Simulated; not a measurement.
**CH₆FNSi: ionisation energy by level of theory**

Aim: the vertical ionisation energy of CH₆FNSi, as cation minus neutral at the neutral's geometry, on several levels, and how well −ε(HOMO) stands in for it.

Program: an electronic-structure code, Gaussian basis. Level of theory: unrestricted cation, the program's frozen cores in correlated methods. These are calculated values, not measurements.

The runs, in order: UKS PBE-D4/def2-TZVPP; UKS r2SCAN-D4/def2-TZVPP; UKS PBE0-D4/def2-TZVPP; UKS B3LYP-D4/def2-TZVPP; UKS wB97X-V/def2-TZVPP; UKS wB97M-V/def2-TZVPP; UKS B2PLYP/def2-TZVPP; UHF-CCSD(T)/def2-TZVPP; UHF-MP2/def2-QZVPP; extrapolation to the limit; then −ε(HOMO) from the neutral's earlier runs with LDA (SPW92), PBE-D4, revPBE-D4, BLYP-D4, r2SCAN-D4, B97M-V, PBE0-D4, B3LYP-D4, r2SCANh-D4, r2SCAN0-D4, HSE06-D4, BHLYP-D4, CAM-B3LYP-D4, LC-ωPBE, ωB97X-V, ωB97M-V.

### Step 1. The relaxed structure

An earlier PBE0-D4 in a triple-zeta def2 set relaxation fixed the geometry.

SMILES `CN[SiH2]F`, 10 atoms, charge 0, spin multiplicity 1.

Atoms are counted from 1 here; the program's logs count them from 0.

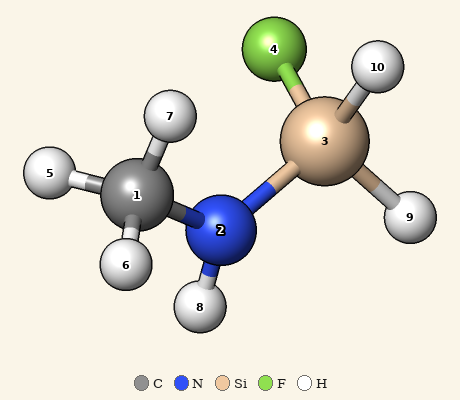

The structure; carbon grey, nitrogen blue, silicon light orange, fluorine green, hydrogen white; atoms are numbered from 1 in the order of the file.

### Step 2. Cation, UKS PBE-D4/def2-TZVPP

in.yaml

```yaml
crystal:
  periodic: [false, false, false]
  atoms:
    - {symbol: C, position_ang: [-0.849827, 0.857168, -0.709079]}
    - {symbol: N, position_ang: [-0.509165, -0.078389, 0.342953]}
    - {symbol: Si, position_ang: [1.025801, -0.740354, 0.610933]}
    - {symbol: F, position_ang: [1.444918, -1.904281, -0.413401]}
    - {symbol: H, position_ang: [-1.310454, 0.373577, -1.577709]}
    - {symbol: H, position_ang: [-1.532025, 1.630345, -0.344249]}
    - {symbol: H, position_ang: [0.055849, 1.360633, -1.055272]}
    - {symbol: H, position_ang: [-1.307265, -0.518381, 0.772483]}
    - {symbol: H, position_ang: [1.028539, -1.356158, 1.956833]}
    - {symbol: H, position_ang: [2.036729, 0.324738, 0.419610]}
basis:
  gaussian: {orbitals: def2-TZVPP}
total_charge: 1
magnetization: {spin_polarized: true, initial_magnetization: 1}
hamiltonian: {xc: pbe, dispersion: d4}
```

The run is started by

```bash
$ dft run in.yaml --threads 2 --pin off --events-out ev --progress --plain --max-ram 32768MiB --backend cpu
```

What it wrote:

```text
Functional definition: PBE
  name "PBE"
  cite "Perdew, Burke & Ernzerhof, Phys. Rev. Lett. 77, 3865 (1996) doi:10.1103/PhysRevLett.77.3865"
  parent pbe
  parameter kappa = 0.804
  parameter beta = 0.06672455060314922
  exchange = pbe_x(kappa = kappa, mu = beta*pi^2/3)
  correlation = pbe_c(beta = beta)
1133 factors; their error is unknown
mean field evaluation 1: about -13177.5453 eV, gradient 8.2e1 eV
mean field evaluation 2: about -13024.4755 eV, gradient 1.9e2 eV
mean field evaluation 4: about -13190.9909 eV, gradient 5.5e1 eV
mean field evaluation 8: about -13204.5304 eV, gradient 4.4e-1 eV
mean field evaluation 16: about -13204.5025 eV, gradient 1.0e-3 eV
mean field evaluation 32: about -13204.3735 eV, gradient 1.7e0 eV
mean field -13204.50250443 eV, -485.2565167045 hartree, gradient 1.4e-5 eV, S^2 0.752811; 4 other end points of the search recorded, 0 dependent functions left out
reference -13204.50254434 eV, -485.2565181711 hartree; 21, 20 occupied and 198, 199 virtual orbitals, 1133 factors
Total energy: -13204.64164197 eV, -485.2616299149 hartree
```

Wall time 9.5 s (2 threads of AMD EPYC 7R13, shared host).

Less the neutral's -13214.1740 eV (earlier run), this gives 9.532 eV. ⟨S²⟩ = 0.753.

### Step 3. Cation, UKS r2SCAN-D4/def2-TZVPP

Edit in.yaml of step 2 so:

```diff
@@ -17,2 +17,2 @@
 magnetization: {spin_polarized: true, initial_magnetization: 1}
-hamiltonian: {xc: pbe, dispersion: d4}
+hamiltonian: {xc: r2scan, dispersion: d4}
```

The command is unchanged.

What it wrote:

```text
Functional definition: r2SCAN
  name "r2SCAN"
  cite "Furness, Kaplan, Ning, Perdew & Sun, J. Phys. Chem. Lett. 11, 8208 (2020) doi:10.1021/acs.jpclett.0c02405"
  cite "Furness, Kaplan, Ning, Perdew & Sun, J. Phys. Chem. Lett. 11, 9248 (2020) doi:10.1021/acs.jpclett.0c03077"
  parent r2scan
  parameter k0 = 0.174
  parameter k1 = 0.065
  parameter a1 = 4.9479
  exchange = r2scan_x(k0 = k0, k1 = k1, a1 = a1)
  correlation = r2scan_c
1133 factors; their error is unknown
mean field evaluation 1: about -13187.8303 eV, gradient 7.6e1 eV
mean field evaluation 2: about -13095.9828 eV, gradient 1.5e2 eV
mean field evaluation 4: about -13203.5447 eV, gradient 3.7e1 eV
mean field evaluation 8: about -13211.4071 eV, gradient 5.2e-1 eV
mean field evaluation 16: about -13211.3801 eV, gradient 4.9e-3 eV
mean field -13211.38009702 eV, -485.5092635704 hartree, gradient 6.9e-5 eV, S^2 0.756014; 1 other end points of the search recorded, 0 dependent functions left out
reference -13211.38011041 eV, -485.5092640624 hartree; 21, 20 occupied and 198, 199 virtual orbitals, 1133 factors
Total energy: -13211.41369164 eV, -485.5104981499 hartree
```

Wall time 23 s (2 threads of AMD EPYC 7R13, shared host).

The neutral molecule at this level: -13220.9054 eV. Difference: 9.492 eV. ⟨S²⟩ = 0.756.

### Step 4. Cation, UKS PBE0-D4/def2-TZVPP

Edit in.yaml of step 3 so:

```diff
@@ -17,2 +17,2 @@
 magnetization: {spin_polarized: true, initial_magnetization: 1}
-hamiltonian: {xc: r2scan, dispersion: d4}
+hamiltonian: {xc: pbe0, dispersion: d4}
```

Same command.

What it wrote:

```text
Functional definition: PBE0
  name "PBE0"
  cite "Adamo & Barone, J. Chem. Phys. 110, 6158 (1999) doi:10.1063/1.478522"
  cite "Perdew, Burke & Ernzerhof, Phys. Rev. Lett. 77, 3865 (1996) doi:10.1103/PhysRevLett.77.3865"
  parent pbe
  parameter a = 0.25
  parameter kappa = 0.804
  parameter beta = 0.06672455060314922
  exchange = (1 - a)*pbe_x(kappa = kappa, mu = beta*pi^2/3) + a*exact_x
  correlation = pbe_c(beta = beta)
1136 factors; their error is unknown
mean field evaluation 1: about -13185.3364 eV, gradient 7.0e1 eV
mean field evaluation 2: about -13133.6565 eV, gradient 1.2e2 eV
mean field evaluation 4: about -13202.2646 eV, gradient 2.6e1 eV
mean field evaluation 8: about -13205.5593 eV, gradient 4.7e-1 eV
mean field evaluation 16: about -13205.5858 eV, gradient 7.4e-4 eV
mean field -13205.58575692 eV, -485.2963254993 hartree, gradient 1.6e-5 eV, S^2 0.754809; 0 other end points of the search recorded, 0 dependent functions left out
reference -13205.58578677 eV, -485.2963265964 hartree; 21, 20 occupied and 198, 199 virtual orbitals, 1136 factors
Total energy: -13205.70192719 eV, -485.3005946781 hartree
```

It took 7.5 s on 2 threads of AMD EPYC 7R13, shared host; peak memory 0.63 GiB.

The neutral molecule at this level: -13215.3181 eV. Difference: 9.616 eV. ⟨S²⟩ = 0.755.

### Step 5. Cation, UKS B3LYP-D4/def2-TZVPP

Edit in.yaml of step 4 so:

```diff
@@ -17,2 +17,2 @@
 magnetization: {spin_polarized: true, initial_magnetization: 1}
-hamiltonian: {xc: pbe0, dispersion: d4}
+hamiltonian: {xc: {name: B3LYP}, dispersion: d4}
```

Same command.

What it wrote (excerpt; [...] marks lines left out):

```text
Functional definition: B3LYP
  name "B3LYP"
  cite "Stephens, Devlin, Chabalowski & Frisch, J. Phys. Chem. 98, 11623 (1994) doi:10.1021/j100096a001"
  cite "Becke, Phys. Rev. A 38, 3098 (1988) doi:10.1103/PhysRevA.38.3098"
  cite "Lee, Yang & Parr, Phys. Rev. B 37, 785 (1988) doi:10.1103/PhysRevB.37.785"
  cite "Vosko, Wilk & Nusair, Can. J. Phys. 58, 1200 (1980) doi:10.1139/p80-159"
[...]
1136 factors; their error is unknown
[...]
mean field -13215.42041126 eV, -485.6577423802 hartree, gradient 2.0e-5 eV, S^2 0.754177; 2 other end points of the search recorded, 0 dependent functions left out
reference -13215.42066099 eV, -485.6577515575 hartree; 21, 20 occupied and 198, 199 virtual orbitals, 1136 factors
Total energy: -13215.64483978 eV, -485.6659899761 hartree
```

It took 11 s on 2 threads of AMD EPYC 7R13, shared host; peak memory 0.64 GiB.

The neutral molecule at this level: -13225.3471 eV. Difference: 9.702 eV. ⟨S²⟩ = 0.754.

### Step 6. Cation, UKS wB97X-V/def2-TZVPP

Edit in.yaml of step 5 so:

```diff
@@ -17,2 +17,2 @@
 magnetization: {spin_polarized: true, initial_magnetization: 1}
-hamiltonian: {xc: {name: B3LYP}, dispersion: d4}
+hamiltonian: {xc: {name: wB97X-V}}
```

Same command.

What it wrote (excerpt; [...] marks lines left out):

```text
Functional definition: wB97X-V
  name "wB97X-V"
  cite "Mardirossian & Head-Gordon, Phys. Chem. Chem. Phys. 16, 9904 (2014) doi:10.1039/C3CP54374A"
  cite "Becke, J. Chem. Phys. 107, 8554 (1997) doi:10.1063/1.475007"
  cite "Vydrov & Van Voorhis, J. Chem. Phys. 133, 244103 (2010) doi:10.1063/1.3521275"
[...]
      + integral(e_c_pw_opposite_spin*poly(b97_u_opposite, cos0, cos1)) + vv10(b, c)
1136 factors; their error is unknown
274 factors; integrals over basis functions are off by at most 1.1e-5 eV
[...]
mean field -13211.62545638 eV, -485.5182803607 hartree, gradient 4.5e-5 eV, S^2 0.754160; 0 other end points of the search recorded, 0 dependent functions left out
reference -13211.62545450 eV, -485.5182802915 hartree; 21, 20 occupied and 198, 199 virtual orbitals, 1136 factors
Total energy: -13211.62545450 eV, -485.5182802915 hartree
```

It took 18 s on 2 threads of AMD EPYC 7R13, shared host; peak memory 0.82 GiB.

The neutral molecule at this level: -13221.3465 eV. Difference: 9.721 eV. ⟨S²⟩ = 0.754.

### Step 7. Cation, UKS wB97M-V/def2-TZVPP

Edit in.yaml of step 6 so:

```diff
@@ -17,2 +17,2 @@
 magnetization: {spin_polarized: true, initial_magnetization: 1}
-hamiltonian: {xc: {name: wB97X-V}}
+hamiltonian: {xc: {name: wB97M-V}}
```

The command is unchanged.

What it wrote (excerpt; [...] marks lines left out):

```text
Functional definition: wB97M-V
  name "wB97M-V"
  cite "Mardirossian & Head-Gordon, J. Chem. Phys. 144, 214110 (2016) doi:10.1063/1.4952647"
  cite "Becke, J. Chem. Phys. 107, 8554 (1997) doi:10.1063/1.475007"
  cite "Vydrov & Van Voorhis, J. Chem. Phys. 133, 244103 (2010) doi:10.1063/1.3521275"
  # Of w^i u^j: cxij and so on, Table III.
[...]
  gx(w, u) = 1 - cx + cx01*u + cx10*w
  gss(w, u) = css00 + css04*u^4 + css10*w + css20*w^2 + css43*w^4*u^3
  gos(w, u) = cos00 + cos10*w + (cos20 + cos21*u)*w^2 + (cos60 + cos61*u)*w^6
[...]
      + integral(e_c_pw_mod_opposite_spin*gos(b97_w_opposite, b97_u_opposite)) + vv10(b, c)
1136 factors; their error is unknown
274 factors; integrals over basis functions are off by at most 1.1e-5 eV
[...]
mean field -13211.95069910 eV, -485.5302328101 hartree, gradient 6.6e-5 eV, S^2 0.753812; 0 other end points of the search recorded, 0 dependent functions left out
reference -13211.95074556 eV, -485.5302345176 hartree; 21, 20 occupied and 198, 199 virtual orbitals, 1136 factors
Total energy: -13211.95074556 eV, -485.5302345176 hartree
```

Run time: 22 s. Hardware: 2 threads of AMD EPYC 7R13, shared host; peak memory 0.87 GiB.

The neutral molecule at this level: -13221.6833 eV. Difference: 9.733 eV. ⟨S²⟩ = 0.754.

### Step 8. Cation, UKS B2PLYP (frozen core)/def2-TZVPP

Edit in.yaml of step 7 so:

```diff
@@ -17,2 +17,2 @@
 magnetization: {spin_polarized: true, initial_magnetization: 1}
-hamiltonian: {xc: {name: wB97M-V}}
+hamiltonian: {xc: {name: B2PLYP}}
```

Same command.

What it wrote (excerpt; [...] marks lines left out):

```text
Functional definition: B2PLYP
  name "B2PLYP"
  cite "Grimme, J. Chem. Phys. 124, 034108 (2006) doi:10.1063/1.2148954"
  cite "Becke, Phys. Rev. A 38, 3098 (1988) doi:10.1103/PhysRevA.38.3098"
  cite "Lee, Yang & Parr, Phys. Rev. B 37, 785 (1988) doi:10.1103/PhysRevB.37.785"
[...]
1285 factors; integrals over basis functions are off by at most 8.7e-4 eV
[...]
mean field -13201.39489852 eV, -485.1423142939 hartree, gradient 3.0e-6 eV, S^2 0.757136; 2 other end points of the search recorded, 0 dependent functions left out
8 core orbitals not correlated: weight in the atoms' cores, before any rotation towards them, 1.000 or more for the frozen orbitals, at most 0.000 for the correlated occupied ones
reference -13201.39505649 eV, -485.1423200992 hartree; 13, 12 occupied and 198, 199 virtual orbitals, 1285 factors
second order -23.31886511 eV of doubles, -0.00000000 eV of singles
Total energy: -13207.69115007 eV, -485.3736972706 hartree
```

It took 41 s on 2 threads of AMD EPYC 7R13, shared host; peak memory 0.78 GiB.

The neutral molecule at this level: -13217.3767 eV. Difference: 9.686 eV. ⟨S²⟩ = 0.757.

### Step 9. Cation, UHF-CCSD(T)/def2-TZVPP

Edit in.yaml of step 8 so:

```diff
@@ -17,2 +17,3 @@
 magnetization: {spin_polarized: true, initial_magnetization: 1}
-hamiltonian: {xc: {name: B2PLYP}}
+correlation: {method: ccsd_t}
+scf: {omitted_lower_state_checks: [cluster_reference]}
```

The run is started by

```bash
$ dft run in.yaml --threads 2 --pin off --events-out ev --progress --plain --max-ram 32768MiB --backend cuda --devices 0, --max-vram 18GiB
```

What it wrote (excerpt; [...] marks lines left out):

```text
Functional definition: HF
  name "HF"
  cite "Fock, Z. Phys. 61, 126 (1930) doi:10.1007/BF01340294"
  parent pbe
[...]
1285 factors; integrals over basis functions are off by at most 8.7e-4 eV
[...]
mean field -13171.92173533 eV, -484.0591955241 hartree, gradient 1.8e-6 eV, S^2 0.762060; 2 other end points of the search recorded, 0 dependent functions left out
8 core orbitals not correlated: weight in the atoms' cores, before any rotation towards them, 1.000 or more for the frozen orbitals, at most 0.000 for the correlated occupied ones
reference -13171.92173533 eV, -484.0591955241 hartree; 13, 12 occupied and 198, 199 virtual orbitals, 1285 factors
second order -19.29378583 eV of doubles, -0.00000000 eV of singles
cycle   1  -19.89393671 eV  change   -6.0e-1 eV  update   9.8e-2
[...]
cycle  13  -20.50848293 eV  change   -5.8e-6 eV  update   2.0e-5
perturbative correction -0.65144335 eV, -0.0239401014 hartree
Total energy: -13193.08166160 eV, -484.8368084720 hartree
Checks for a lower state left out: cluster_reference
```

Run time: 15 s. Hardware: 1 × H100 (card shared with other runs) with 2 threads of AMD EPYC 7R13, shared host; peak host memory 0.81 GiB.

Less the neutral's -13202.8301 eV (earlier run), this gives 9.748 eV. ⟨S²⟩ = 0.762. T1 = 0.018 (report).

### Step 10. Cation, UHF-MP2/def2-QZVPP

Edit in.yaml of step 9 so:

```diff
@@ -14,6 +14,6 @@
 basis:
-  gaussian: {orbitals: def2-TZVPP}
+  gaussian: {orbitals: "def2-QZVPP.json"}
 total_charge: 1
 magnetization: {spin_polarized: true, initial_magnetization: 1}
-correlation: {method: ccsd_t}
+correlation: {method: mp2}
 scf: {omitted_lower_state_checks: [cluster_reference]}
```

Same command.

What it wrote (excerpt; [...] marks lines left out):

```text
Functional definition: HF
  name "HF"
  cite "Fock, Z. Phys. 61, 126 (1930) doi:10.1007/BF01340294"
  parent pbe
[...]
2502 factors; integrals over basis functions are off by at most 7.2e-4 eV
[...]
mean field -13172.44701637 eV, -484.0784992462 hartree, gradient 4.4e-6 eV, S^2 0.762135; 2 other end points of the search recorded, 0 dependent functions left out
8 core orbitals not correlated: weight in the atoms' cores, before any rotation towards them, 1.000 or more for the frozen orbitals, at most 0.000 for the correlated occupied ones
reference -13172.44701637 eV, -484.0784992462 hartree; 13, 12 occupied and 400, 401 virtual orbitals, 2502 factors
second order -20.85279218 eV of doubles, -0.00000000 eV of singles
Total energy: -13193.29980855 eV, -484.8448252244 hartree
Checks for a lower state left out: cluster_reference
```

Wall time 17 s (1 × H100 (card shared with other runs) with 2 threads of AMD EPYC 7R13, shared host); peak host memory 0.95 GiB.

### Step 11. From triple and quadruple zeta to the limit

This step is arithmetic on the last runs, with X = 3 and 4: exp(−7.88√X) for Hartree-Fock, X^−2.97 for correlation; only MP2 was run in the larger set, so CCSD(T) minus MP2 is added from the smaller one.

```csv
level,energy at the limit (eV)
HF,-13172.5194
MP2,-13194.5270
CCSD,-13195.7417
CCSD(T),-13196.3931
```

The neutral's limit, from its own earlier runs, is -13206.3015 eV in the additive form (MP2 limit plus CCSD(T) minus MP2 in triple zeta), in which the cation has -13196.3931 eV.

### Step 12. The ladder

```csv
method,ionisation energy (eV),from CCSD(T)/CBS (eV),time
PBE-D4,9.53,-0.38,13 s
r2SCAN-D4,9.49,-0.42,28 s
PBE0-D4,9.62,-0.29,11 s
B3LYP-D4,9.70,-0.21,18 s
ωB97X-V,9.72,-0.19,31 s
ωB97M-V,9.73,-0.18,35 s
B2PLYP,9.69,-0.22,49 s
HF/def2-TZVPP,8.47,-1.44,
MP2/def2-TZVPP,9.96,+0.05,
CCSD/def2-TZVPP,9.68,-0.23,
CCSD(T)/def2-TZVPP,9.75,-0.16,27 s (GPU)
CCSD(T)/CBS,9.91,0,69 s (GPU)
```

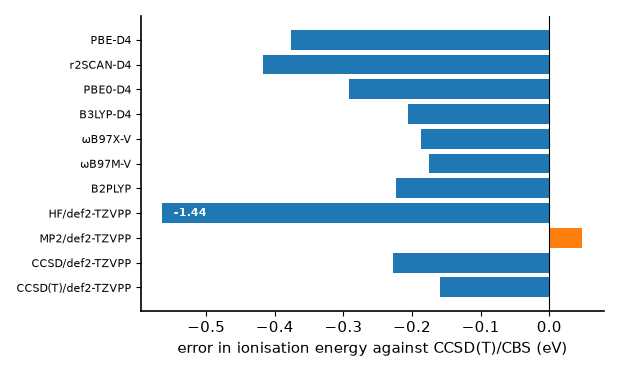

How far each level lands from CCSD(T)/CBS. Bars with a number in them are cut short.

Some runs used a GPU and others CPU threads alone; cost is compared among the CPU runs only.

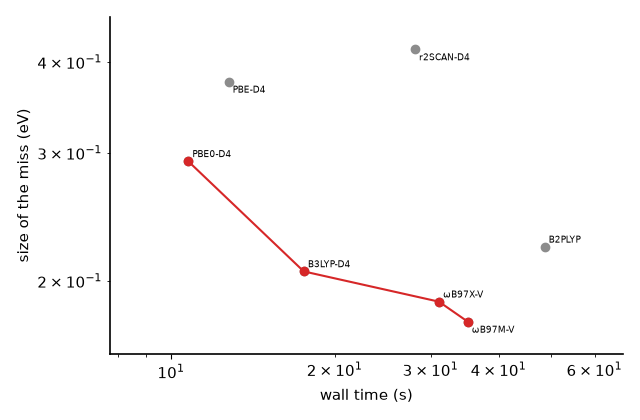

Miss against cost. Red marks the levels that no quicker level drawn beats. Times are from a shared host.

Times add the cation's run and the neutral's; HF, MP2 and CCSD come out of the CCSD(T) runs.

Orbital estimates, from the neutral's runs:

```
  functional  −ε(HOMO) (eV)  by energy difference (eV)
 LDA (SPW92)           6.11                           
      PBE-D4           5.97                       9.53
   revPBE-D4           5.91                           
     BLYP-D4           5.85                           
   r2SCAN-D4           6.23                       9.49
      B97M-V           6.38                           
     PBE0-D4           7.36                       9.62
    B3LYP-D4           7.13                       9.70
  r2SCANh-D4           6.76                           
  r2SCAN0-D4           7.55                           
    HSE06-D4           6.95                           
    BHLYP-D4           8.68                           
CAM-B3LYP-D4           8.79                           
     LC-ωPBE          10.19                           
     ωB97X-V           9.81                       9.72
     ωB97M-V           9.73                       9.73
```

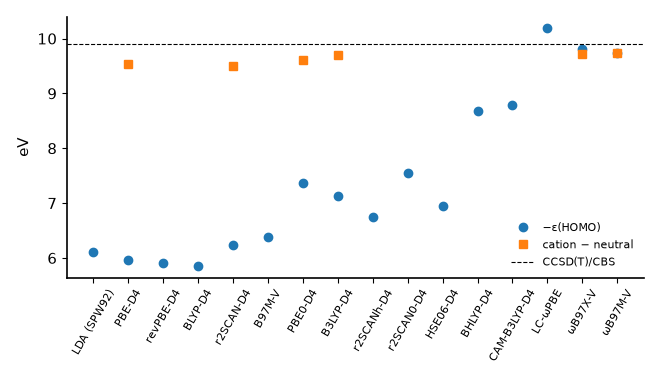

Orbital estimates and energy differences by functional.

### Step 13. Outcome

```
                        quantity               value
  ionisation energy, CCSD(T)/CBS             9.91 eV
nearest functional by difference  ωB97M-V (-0.18 eV)
                nearest −ε(HOMO)  ωB97X-V (-0.09 eV)
                 −ε(HOMO) of PBE             5.97 eV
                T1 of the cation               0.018
```

By cation minus neutral, the functionals miss by 0.42 eV at most. −ε(HOMO) of PBE misses by 3.9 eV, since self-interaction lifts the level. Among orbital estimates ωB97X-V comes nearest. Hartree-Fock falls 1.44 eV short, as the neutral has more correlation energy than the cation.

For cost: ωB97M-V gets within 0.18 eV in 35 s; the quickest level in the cost chart, PBE0-D4, takes 11 s and misses by 0.29 eV.
